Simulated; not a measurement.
## Field-gradient calculation of Te

The run: field-gradient calculation of Te (P-1, 3 atoms in the cell). Method and program: DFT, PBE, PAW with the program's default frozen-core files, scalar-relativistic, no spin polarisation.

The structure derives from an entry of the Crystallography Open Database. It belongs to a series of runs on one base structure; here: equal xy, yz and zx shear strains of -2 %, PAW files. Figures and captions count atoms from 1; the log counts them from 0 in places.

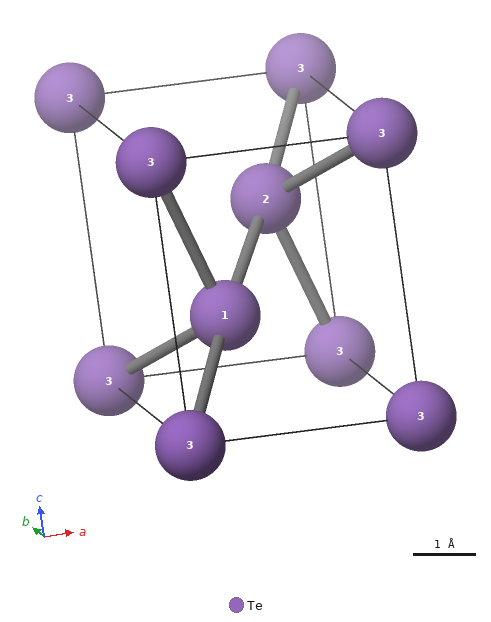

The input geometry (ball-and-stick view of the cell of the calculation, set on other vectors, seen slightly off an axis; atoms are numbered from 1 in the order of the input). Near neighbours in the crystal (not all of them lie inside the picture): Te has 6 Te at 2.97 to 3.22 Å.

Results in brief

| quantity | value |
| --- | --- |
| outcome | converged |
| space group (tolerance 0.01 Å) | P-1 (2) |
| electrons treated | 48 |
| free energy | −20939.1569 eV |
| Fermi energy | 12.623 eV |
| pressure | 9.46 GPa |
| field gradient V_zz (10²¹ V/m²) | Te −28.59, Te −28.59, Te −32.77 |
| largest force (length of the vector) | 0.541 eV/Å |
| hardware | 1 thread of Intel Xeon @ 2.90GHz (Ice Lake), 64 GiB of memory available, shared host |
| wall time | 26 s |
| peak memory | 0.71 GiB |

Remarks

Warnings of the run: the field gradients leave out spin–orbit coupling. The cell is under a pressure of 9.5 GPa at this level, so it is not at its equilibrium volume.

The input
```yaml
crystal:
  lattice:
    - [4.257812, -2.413541, -0.018629]
    - [4.210388, 2.328859, -0.066053]
    - [-0.1700235, -0.038269, 3.9586545]
  atoms:
    - { symbol: Te, position: [0.676, 0.676, 0.675] }
    - { symbol: Te, position: [0.324, 0.324, 0.325] }
    - { symbol: Te, position: [0.0, 0.0, 0.0] }
kpoints:
  mp_grid: { grid: [8, 8, 8] }
scf:
  occupations: { method: fermi_dirac, width: 0.05 }
hamiltonian:
  xc: pbe
  pseudopotentials: { kind: paw }
output:
  forces: true
  stress: true
  eigenvalues: true
  efg: { contact_densities: true }
```

Launch command:
```bash
dft run input.yaml --threads 1 --pin off --max-ram 4096MiB --backend cpu --events-out ev --progress --plain --runs-dir out
```

Log
```
Te: output.efg is read without spin–orbit coupling, which moves field gradients at and beside such atoms by some per cent and up to a factor of two; PAW files take it under magnetization.noncollinear and magnetization.spin_orbit
Engine: dft, x86_64-unknown-linux-gnu
Pseudopotentials: kind: paw
Pseudopotential: Te, paw, valence charge 16, recommended cutoff 420 eV (normal), Te.paw
Functional definition: PBE
  parameter kappa = 0.804
  parameter beta = 0.06672455060314922
  exchange = pbe_x(kappa = kappa, mu = beta*pi^2/3)
  correlation = pbe_c(beta = beta)
Crystal: 3 atoms, lattice volume = 79.439 Å³
Basis set: ecut = 420 eV, 1545 PW (Γ), exchange–correlation on 72×72×54 points (8 copies of the dense FFT grid, shifted against one another)
Bands: 29, of which v1, the nominal top of the filled ones, is band 24 counted from 1 (23 counted from 0)
Symmetry: 2 space group operations
Space group: P-1 (ITA 2), of the structure as read, at distance tolerance 4.3e-5 Å
k-points: 260 of 512
Non-local potential: Te, projectors of the file, l = 0: 2, l = 1: 2, l = 2: 2, l = 3: 2
PAW form: soft (Blöchl's): semilocal exchange-correlation on the pseudo side does not see the compensation charge
PAW one-centre angular grid: Te, 590 points (default); XC on 64 Gauss nodes
Initial density: superposition of atomic densities (neutral atoms: chi_scale 0, normalization atom), corrected by the library's trained network
Initial wavefunctions: pseudopotential atomic-orbital guess
Functional: x = pbe(κ = 0.804, μ = 0.2195149727645171), c = pbe(β = 0.06672455060314922)
SCF iter   1: F=—  HF=-20939.158633 eV  |F-HF|=—  |Δ(HF+E_count)|=         —  Δρ=1.73e-3  dr2=1.98e-3  ethr=1.77e-3  ⟨swp⟩=7.6  Hψ=34978  notcnv=0
preconditioner: auto → Kerker (q_TF=auto, 2.509 Å⁻¹)  [metal: Δε(μ)=0.003 eV  Ē_g=9.224 eV  σ=0.050 eV  W_gap=0.02  n_scr=20 (ndim 8)  ℏωp=17.7 eV  f_vac=0.000  D(μ)=1.85/eV (n_scr^D=8)]
SCF iter   2: F=—  HF=-20939.156880 eV  |F-HF|=—  |Δ(HF+E_count)|=   1.75e-3  Δρ=1.05e-3  dr2=7.54e-4  ethr=4.13e-6  ⟨swp⟩=2.0  Hψ=15923  notcnv=0  defer=1
SCF iter   3: F=—  HF=-20939.156899 eV  |F-HF|=—  |Δ(HF+E_count)|=   1.88e-5  Δρ=4.66e-4  dr2=1.83e-4  ethr=1.57e-6  ⟨swp⟩=2.1  Hψ=13757  notcnv=0  defer=1
SCF iter   4: F=—  HF=-20939.156899 eV  |F-HF|=—  |Δ(HF+E_count)|=   6.56e-7  Δρ=1.27e-4  dr2=1.04e-5  ethr=3.81e-7  ⟨swp⟩=2.0  Hψ=9829  notcnv=0  defer=1
SCF iter   5: F=—  HF=-20939.156877 eV  |F-HF|=—  |Δ(HF+E_count)|=   2.18e-5  Δρ=2.51e-5  dr2=5.97e-7  ethr=2.16e-8  ⟨swp⟩=2.0  Hψ=13742  notcnv=0  defer=1
SCF iter   6: F=—  HF=-20939.156877 eV  |F-HF|=—  |Δ(HF+E_count)|=   1.23e-7  Δρ=1.58e-5  dr2=1.35e-7  ethr=2.08e-10  ⟨swp⟩=7.6  Hψ=33205  notcnv=0
SCF iter   7: F=-20939.156877 eV  HF=-20939.156877 eV  |F-HF|=2.39e-8  |Δ(HF+E_count)|=   1.04e-7  Δρ=5.83e-6  dr2=1.71e-8  ethr=2.08e-10  ⟨swp⟩=4.4  Hψ=23647  notcnv=0
SCF 1 converged in 7 iterations: F = -20939.156877 eV  dr2 = 1.71e-8
  greatest PAW one-centre occupation: 0.998 electrons in one spin orbital (limit 2), on the Te atom at site 2 (counted from 0), in its partial waves of l = 2
```

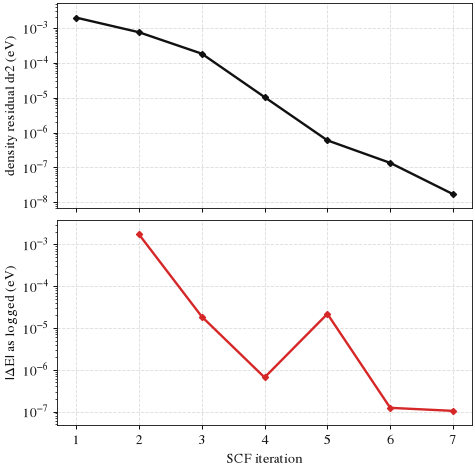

Convergence of the self-consistent field: density residual dr2 and size of the energy change against the SCF iteration. The residual falls at every step.

```
SCF converged after 7 iterations
Free energy (F): -20939.156877 eV
Harris-Foulkes:  -20939.156877 eV  (|F-HF|=2.39e-8)
Internal energy: -20939.141995 eV  (E = F + TS)
E sigma→0 (E₀):  -20939.149436 eV
Entropy (-TS):   -0.014882 eV (-4.961 meV/atom)
Fermi energy:    12.623364 eV
--- Per-component energies (eV) ---
  E_band       = -625.272166
  E_kinetic    = 546.201227
  E_local      = -2974.993620  (includes V_loc(G=0)·N_el)
  E_nonlocal   = -931.211549
  E_hartree    = 2094.263558
  E_xc         = -375.564847
  E_vxc        = -316.017657  (∫ρ·V_xc dr)
  E_paw        = -13985.868153  (= ΣΔE_a)
  E_vpaw       = -1137.786935  (= ΣTr[D̂ρ^β])
  E_aug_tail   = -0.000567  (compensation charges beyond the density's cutoff)
  E_ewald      = -5311.968046
  E_smearing   = -0.014882  (= −TS)
  E_closure    = 0.000000  (closes the sum)
  Σ components = -20939.156877   (vs F -20939.156877, Δ=0.00e0)
--- Forces (eV/Å), atoms counted from 1 ---
  atom   1  Te    -0.48901776     0.00258694    -0.23079287
  atom   2  Te     0.48901776    -0.00258694     0.23079287
  atom   3  Te     0.00000000     0.00000000     0.00000000
  max |Σ_I F_I| component: 0.00e0 eV/Å
--- Stress (GPa, compression-positive) ---
        9.677716       0.388001       1.936614
        0.388001       8.584927       0.458947
        1.936614       0.458947      10.112274
  P = ⅓ Tr σ = 9.4583 GPa (94.583 kbar)
--- PAW observables at the nuclei: V_zz in 10²¹ V/m², potentials from the cell's mean, atoms counted from 1 ---
  atom   1  Te V_zz =   -28.594173   η = 0.1807   by run symmetry: allowed
            electrostatic potential = -8651.448925 V   contact ρ = 1468788.004070 e/Å³
  atom   2  Te V_zz =   -28.594173   η = 0.1807   by run symmetry: allowed
            electrostatic potential = -8651.448925 V   contact ρ = 1468788.004070 e/Å³
  atom   3  Te V_zz =   -32.770563   η = 0.6603   by run symmetry: allowed
            electrostatic potential = -8651.421731 V   contact ρ = 1468790.146101 e/Å³
--- Band table (eV; the first three rows and the last of 260) ---
  k-point 0: bands = ["-24.9163", "-24.8984", "-24.8675", "-24.8577", "-24.8473", "-24.8363", "-24.8012", "-24.7779", "-24.7619", "-24.7585", "-24.7558", "-24.7546", "-24.7519", "-24.7426", "-24.7355", "-2.2009", "3.0372", "3.0973", "7.8655", "8.2043", "8.6607", "8.7539", "10.4317", "10.7566", "14.1441", "15.4424", "16.1229", "18.2515", "18.5883"]
  k-point 1: bands = ["-24.9154", "-24.8977", "-24.8677", "-24.8589", "-24.8474", "-24.8379", "-24.8020", "-24.7775", "-24.7636", "-24.7612", "-24.7601", "-24.7502", "-24.7475", "-24.7400", "-24.7353", "-2.0733", "2.4144", "3.5887", "7.9040", "8.3143", "8.8107", "8.8757", "9.6840", "11.4576", "13.5137", "14.7310", "15.3936", "17.4349", "18.2568"]
  k-point 2: bands = ["-24.9131", "-24.8958", "-24.8678", "-24.8615", "-24.8485", "-24.8421", "-24.8038", "-24.7766", "-24.7684", "-24.7653", "-24.7593", "-24.7464", "-24.7418", "-24.7352", "-24.7343", "-1.6964", "1.5902", "4.0310", "8.0142", "8.5840", "9.0854", "9.2863", "9.3917", "11.5253", "12.2365", "13.3724", "13.9891", "16.6345", "17.2304"]
  k-point 259: bands = ["-24.9127", "-24.9081", "-24.8546", "-24.8502", "-24.8312", "-24.8277", "-24.8208", "-24.7788", "-24.7769", "-24.7700", "-24.7627", "-24.7587", "-24.7423", "-24.7359", "-24.7253", "0.6895", "0.9960", "1.3129", "5.6877", "8.5771", "8.6515", "8.7952", "8.9312", "14.0517", "14.3789", "14.9380", "15.1753", "19.2479", "19.7118"]
```

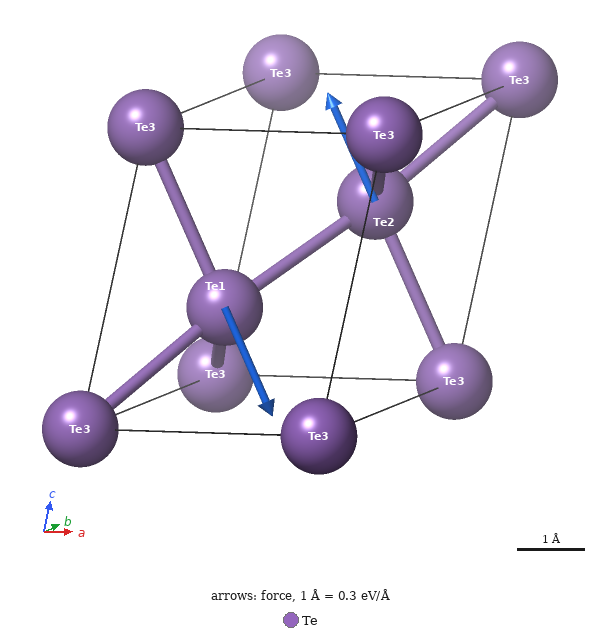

Forces on the atoms as blue arrows (ball-and-stick view of the cell of the calculation, set on other vectors, seen slightly off an axis; atoms are numbered from 1 in the order of the input). The largest act on Te1, Te2 (0.54 eV/Å). The geometry is not a stationary point of this energy.
